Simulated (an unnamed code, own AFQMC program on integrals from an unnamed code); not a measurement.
# ZrB (quartet): AFQMC on the coupled-cluster ladder at distance Zr1–B2 = 1.586 Å, def2-SVP, part 2 of 2

unnamed code, Gaussian basis, and an in-house AFQMC program on its integrals; all values are calculated; def2-SVP, frozen cores. Earlier steps stand in the parts before.

**9. CCSDT(Q) on UHF**

File in.yaml:

```yaml
crystal:
  periodic: [false, false, false]
  atoms:
    - {symbol: Zr, position_ang: [0.000000, 0.000000, 0.000000]}
    - {symbol: B, position_ang: [0.000000, 0.000000, 1.586000]}
basis:
  gaussian: {orbitals: def2-SVP}
magnetization: {spin_polarized: true, initial_magnetization: 3}
correlation: {method: ccsdt_q, electrons: outside_noble_gas}
```

Run with:

```console
> dft run in.yaml --threads 1 --pin off --events-out ev --progress --plain --max-ram 1382MiB
```

What it wrote, cut to the lines that bear on the results:

```text
Functional definition: HF
  name "HF"
  cite "Fock, Z. Phys. 61, 126 (1930) doi:10.1007/BF01340294"
  parent pbe
[...]
796 factors; integrals over basis functions are off by at most 1.6e-7 eV
[...]
mean field -1927.69799529 eV, -70.8415946862 hartree, gradient 2.1e-6 eV, S^2 3.768938; 28 other end points of the search recorded, 0 dependent functions left out
determinant -1927.69799529 eV, -70.8415946862 hartree, with singles and doubles -1931.48139736 eV, -70.9806321478 hartree
determinant -1927.20301258 eV, -70.8234044070 hartree, with singles and doubles -1930.94992166 eV, -70.9611007762 hartree
determinant -1926.83359992 eV, -70.8098287425 hartree, with singles and doubles -1930.43849737 eV, -70.9423062801 hartree
determinant -1926.81660814 eV, -70.8092043061 hartree, with singles and doubles -1930.47211129 eV, -70.9435415687 hartree
[...]
determinant -1925.08522719 eV, -70.7455772297 hartree, with singles and doubles -1928.63067795 eV, -70.8758701418 hartree
determinant -1925.02497695 eV, -70.7433630741 hartree, with singles and doubles -1928.62853700 eV, -70.8757914635 hartree
determinant -1927.69799529 eV, -70.8415946862 hartree, with singles and doubles -1931.48422244 eV, -70.9807359676 hartree
determinant -1927.20301258 eV, -70.8234044070 hartree, with singles and doubles -1930.95544839 eV, -70.9613038798 hartree
5 core orbitals not correlated: weight in the atoms' cores, before any rotation towards them, 0.984 or more for the frozen orbitals, at most 0.010 for the correlated occupied ones
reference -1927.69799529 eV, -70.8415946862 hartree; 5, 2 occupied and 35, 38 virtual orbitals, 796 factors
second order -3.27754531 eV of doubles, -0.00000000 eV of singles
cycle   1  -3.54845989 eV  change   -2.7e-1 eV  update   8.8e-2
[...]
cycle  31  -4.02394096 eV  change    7.8e-8 eV  update   6.7e-7
perturbative correction -0.01817736 eV, -0.0006680058 hartree
Total energy: -1931.74011361 eV, -70.9901397946 hartree
```

Wall time 27 s (1 thread of Arm Neoverse V2, shared host).

From the report: ⟨S²⟩ of the determinant 3.769 (pure quartet: 3.75); correlation -4.0421 eV; T1 0.039; largest double amplitude 0.10.

**10. Phaseless AFQMC, CISD trial on UHF**

It reads the integrals that the CCSD(T) run on this determinant wrote.

Run with:

```console
> afqmc ham --method phaseless --trial cisd --walkers 60 --populations 1 --least-time 40 --time-step 0.005 --steps-per-block 50 --equilibration-blocks 40 --max-blocks 300 --target-error 0.00032 --factor-cut 1e-05 --start spin_pure --seed 5022 --release-times 0.24,0.6,1.2,2,3,4.2 --release-step 0.04 --release-every 4 --taylor-order 6
```

What it wrote:

```text
orbitals 40  electrons 5 2  factors 341 of 474
reference energy -70.84159392 Eh
CCSD correlation -0.13914121 Eh in 18 cycles, weight of the determinant in the CISD state 0.8772
energy of the start -70.980369 Eh
 block  time / (1/Eh)  mean weight  energy / Eh
     1     0.250  1.0010  -70.979606
     2     0.500  0.9993  -70.980644
     3     0.750  1.0001  -70.982755
     4     1.000  1.0004  -70.984736
     5     1.250  1.0000  -70.982164
     6     1.500  1.0015  -70.984085
     7     1.750  1.0009  -70.984979
     8     2.000  1.0009  -70.984235
     9     2.250  1.0003  -70.984189
    10     2.500  1.0012  -70.986865
    17     4.250  0.9985  -70.988654
    25     6.250  0.9995  -70.989112
    33     8.250  0.9995  -70.990873
    41    10.250  1.0008  -70.988944
    49    12.250  0.9995  -70.984530
    57    14.250  1.0011  -70.993189
    65    16.250  1.0047  -70.998000
    73    18.250  1.0004  -70.986353
    81    20.250  1.0012  -70.983719
    89    22.250  0.9998  -70.983829
    97    24.250  1.0006  -70.992697
   105    26.250  1.0008  -70.990920
   113    28.250  0.9997  -70.987297
   121    30.250  1.0002  -70.989147
   129    32.250  1.0006  -70.979878
   137    34.250  1.0003  -71.006970
   145    36.250  0.9997  -70.985030
   153    38.250  1.0009  -70.986041
   161    40.250  1.0007  -70.983452
   169    42.250  1.0006  -70.985307
   177    44.250  1.0030  -70.984906
   185    46.250  0.9994  -70.986988
   193    48.250  1.0009  -70.987175
   201    50.250  1.0002  -70.985909
   209    52.250  1.0016  -70.995893
   217    54.250  0.9983  -70.990050
   225    56.250  1.0008  -70.991573
   233    58.250  0.9992  -70.987196
   241    60.250  0.9989  -70.986641
   249    62.250  1.0005  -70.980872
   257    64.250  1.0001  -70.983394
   265    66.250  0.9993  -70.989712
   273    68.250  0.9982  -70.984589
   281    70.250  1.0013  -70.989793
   289    72.250  0.9988  -70.986840
   297    74.250  1.0014  -70.991473
   305    76.250  1.0008  -70.989652
   313    78.250  0.9998  -70.988862
   321    80.250  0.9987  -70.990685
   329    82.250  1.0006  -70.988575
   337    84.250  1.0024  -70.986162
blocks merged  error / Eh  count
     1  0.000234  300
     2  0.000282  150
     4  0.000339  75
     8  0.000412  37
    16  0.000409  18
    32  0.000351  9
released: time / (1/Eh)  energy / Eh  error  mean overlap
  0.24  -70.988286  0.000476  0.9979
  0.60  -70.988455  0.000555  0.9972
  1.20  -70.988475  0.000515  1.0057
  2.00  -70.989611  0.000639  1.0149
  3.00  -70.989479  0.000795  0.9853
  4.20  -70.989155  0.000841  0.9664
energy -70.987664 +/- 0.000412 Eh
```

Energy -1931.6727 ± 0.0112 eV. Caveats: constraint bias not in the error.

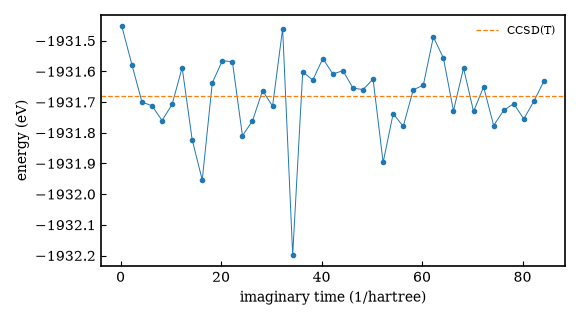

Block energies along the walk.

**11. Phaseless AFQMC, single-determinant trial on UHF**

It reads the integrals that the CCSD(T) run on this determinant wrote.

Run with:

```console
> afqmc ham --method phaseless --trial hf --walkers 120 --populations 1 --least-time 40 --time-step 0.005 --steps-per-block 20 --equilibration-blocks 160 --max-blocks 600 --target-error 0.0009600000000000001 --factor-cut 1e-05 --start spin_pure --seed 1007 --taylor-order 6
```

What it wrote:

```text
orbitals 40  electrons 5 2  factors 341 of 474
reference energy -70.84159392 Eh
CCSD correlation -0.13914121 Eh in 18 cycles, weight of the determinant in the CISD state 0.8772
energy of the start -70.841799 Eh
 block  time / (1/Eh)  mean weight  energy / Eh
     1     0.100  1.0007  -70.861532
     2     0.200  1.0001  -70.879352
     3     0.300  1.0003  -70.891731
     4     0.400  1.0014  -70.903114
     5     0.500  1.0003  -70.917253
     6     0.600  0.9997  -70.923565
     7     0.700  1.0007  -70.928730
     8     0.800  1.0003  -70.936726
     9     0.900  1.0006  -70.945102
    10     1.000  1.0012  -70.952209
    20     2.000  0.9993  -70.975502
    39     3.900  1.0001  -70.984719
    58     5.800  0.9998  -70.983525
    77     7.700  1.0007  -70.992826
    96     9.600  1.0010  -71.001719
   115    11.500  1.0008  -70.977054
   134    13.400  1.0001  -70.966660
   153    15.300  1.0007  -70.992223
   172    17.200  0.9983  -71.011933
   191    19.100  1.0005  -70.989898
   210    21.000  1.0001  -70.985113
   229    22.900  1.0003  -70.980325
   248    24.800  0.9995  -70.963028
   267    26.700  0.9996  -70.976748
   286    28.600  0.9984  -70.990613
   305    30.500  1.0004  -70.980903
   324    32.400  0.9987  -70.976579
   343    34.300  1.0013  -70.977562
   362    36.200  1.0010  -70.996915
   381    38.100  1.0015  -71.014272
   400    40.000  1.0014  -70.960213
   419    41.900  1.0002  -70.965613
   438    43.800  1.0003  -70.970175
   457    45.700  1.0003  -70.966810
   476    47.600  1.0001  -70.969933
   495    49.500  0.9990  -70.970459
   514    51.400  1.0000  -70.970855
   533    53.300  1.0004  -70.968333
   552    55.200  1.0030  -70.969396
   571    57.100  0.9979  -71.049895
   590    59.000  1.0000  -70.985113
   609    60.900  1.0000  -70.978321
   628    62.800  0.9998  -70.985579
   647    64.700  1.0011  -70.973051
   666    66.600  1.0000  -70.989156
   685    68.500  1.0018  -70.971358
   704    70.400  0.9970  -70.972865
   723    72.300  0.9997  -70.971896
   742    74.200  1.0010  -70.986820
blocks merged  error / Eh  count
     1  0.000807  600
     2  0.001103  300
     4  0.001453  150
     8  0.001872  75
    16  0.002241  37
    32  0.002407  18
    64  0.001583  9
energy -70.982070 +/- 0.002407 Eh
```

Energy -1931.5205 ± 0.0655 eV. Caveats: constraint bias not in the error; error above the target.

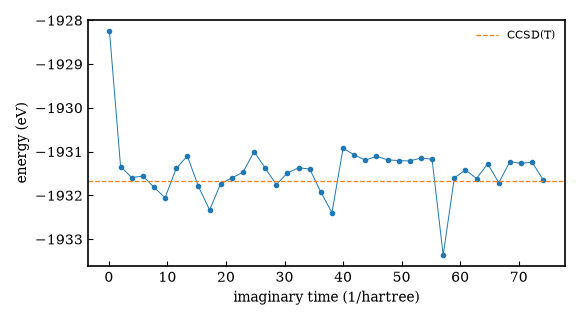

Block energies along the walk.

**12. Free-projection AFQMC, CISD trial on UHF**

It reads the integrals that the CCSD(T) run on this determinant wrote.

Run with:

```console
> afqmc ham --method free --trial cisd --walkers 60 --time-step 0.03 --max-blocks 80 --target-error 0.00032 --factor-cut 1e-05 --seed 7093 --times 0,0.3,0.6,1.2,1.8,2.4,3.6,4.8,6 --taylor-order 8
```

What it wrote:

```text
orbitals 40  electrons 5 2  factors 341 of 474
reference energy -70.84159392 Eh
CCSD correlation -0.13914121 Eh in 18 cycles, weight of the determinant in the CISD state 0.8772
repeat  energy at the last time / Eh  error
    10  -70.989170  0.001202
    20  -70.989430  0.000988
    30  -70.989138  0.000795
    40  -70.988871  0.000672
    50  -70.989652  0.000684
    60  -70.989588  0.000627
    70  -70.989527  0.000573
    80  -70.989558  0.000527
time / (1/Eh)  energy / Eh  error  mean overlap
  0.00  -70.980652  0.000108  1.1392
  0.30  -70.984532  0.000179  1.1389
  0.60  -70.986323  0.000198  1.1451
  1.20  -70.988108  0.000233  1.1374
  1.80  -70.989147  0.000231  1.1365
  2.40  -70.989320  0.000287  1.1363
  3.60  -70.989449  0.000368  1.1458
  4.80  -70.989638  0.000442  1.1529
  6.00  -70.989558  0.000527  1.1578
energy -70.989558 +/- 0.000527 Eh
```

Energy -1931.7243 ± 0.0143 eV. Caveats: remainder of the start not in the error; error above the target.

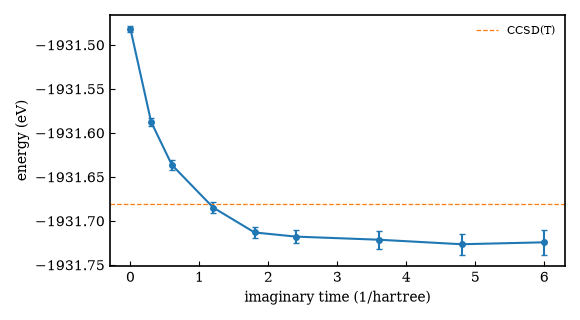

Energy against projection time, with error bars.

**13. AFQMC on the ladder**

On the UHF determinant, counted from CCSDT(Q) (a yardstick, not exact):

| level | energy (eV) | from CCSDT(Q) (meV) | statistical error (meV) |
| --- | --- | --- | --- |
| HF | -1927.6980 | +4042.1 |  |
| MP2 | -1930.9755 | +764.6 |  |
| CCSD | -1931.4842 | +255.9 |  |
| CCSD(T) | -1931.6802 | +59.9 |  |
| CCSDT(Q) | -1931.7401 | 0.0 |  |
| Phaseless AFQMC, CISD trial, step 0.005, 60 walkers | -1931.6727 | +67.4 | 11.2 |
| Phaseless AFQMC, single-determinant trial, step 0.005, 120 walkers | -1931.5205 | +219.6 | 65.5 |
| Free-projection AFQMC, CISD trial, step 0.03, 60 walkers | -1931.7243 | +15.8 | 14.3 |

The functionals' totals stand on their own zeros and serve differences with other points: PBE -1944.886 eV; r2SCAN -1945.710 eV; PBE0 -1944.368 eV; B3LYP -1946.049 eV; wB97M-V -1942.859 eV; B2PLYP -1940.175 eV.

**14. Outcome**

What follows sums up all 2 parts.

```
                                                      quantity              value
                                  CCSD(T) on UHF from CCSDT(Q)          +59.9 meV
              Phaseless AFQMC, CISD trial on UHF from CCSDT(Q)   +67.4 ± 11.2 meV
Phaseless AFQMC, single-determinant trial on UHF from CCSDT(Q)  +219.6 ± 65.5 meV
        Free-projection AFQMC, CISD trial on UHF from CCSDT(Q)   +15.8 ± 14.3 meV
```

What this shows: On UHF the phaseless walk with the CISD trial lies +67.4 meV from CCSDT(Q), 6 times its error bar. Free projection has no constraint; at the last time it gives +15.8 ± 14.3 meV, and from a start that isn't spin pure other spins can mix in. Error bars are statistical and leave out the constraint, the time step and what remains of the start. Zr carries a core potential, and spin-orbit coupling is left out.
